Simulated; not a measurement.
# Relaxation around As on the Br site in Li₆MgBr₈

As on the Br site in Li₆MgBr₈, a crystal with space group Fm3̄m: neutral, in a supercell of 60 atoms whose total spin moment was set to 2 μB. The atoms were relaxed with PBEsol.

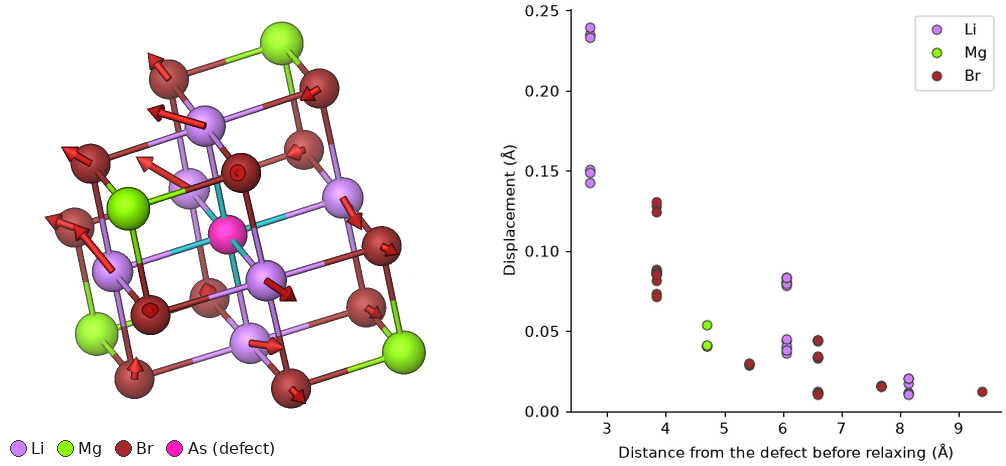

Left: the surroundings of the defect before relaxing, with arrows 6 times as long as the displacements. Right: how far each other atom moves.

The nearest neighbours of the As atom are six Li. Their distance from it grows from 2.71 to 2.76 Å on average. Most of their motion is sideways: the closest two of them approach each other from 3.84 to 3.68 Å. The largest displacement of another atom is 0.24 Å; beyond 5.4 Å, half the shortest distance between a defect and its periodic image, no atom moves by more than 0.09 Å.

Run time: 86 s on 4 threads of Intel Xeon Platinum 8259CL at 2.50GHz (Skylake/Cascade Lake), shared host (relaxation of atoms, PBEsol, spin-polarised, Li24Mg4AsBr31, 60 atoms, k-mesh 1×1×1, cutoff 420 eV).
